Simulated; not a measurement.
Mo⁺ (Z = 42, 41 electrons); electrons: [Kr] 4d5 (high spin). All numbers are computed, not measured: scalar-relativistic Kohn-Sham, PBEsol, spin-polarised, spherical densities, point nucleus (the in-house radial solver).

Wanted: the number of electrons inside radius r (solid) and the radial density 4πr²ρ (dashed).

The count levels off at 41 electrons. Half of them lie within 0.421 bohr, 90 % within 1.61 bohr and 99 % within 3.16 bohr. The radial density has minima at 0.0497, 0.220 and 0.844 bohr, where the count stands at 2.0, 11.1 and 29.3; these part the shells that the density resolves.

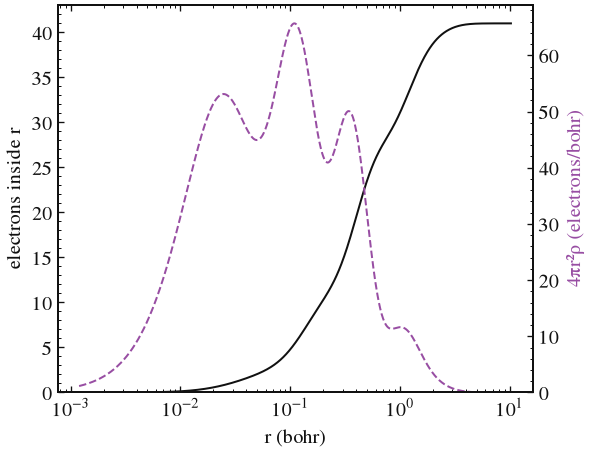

Timing: the run behind this took 0.19 s on one thread (processor not recorded).
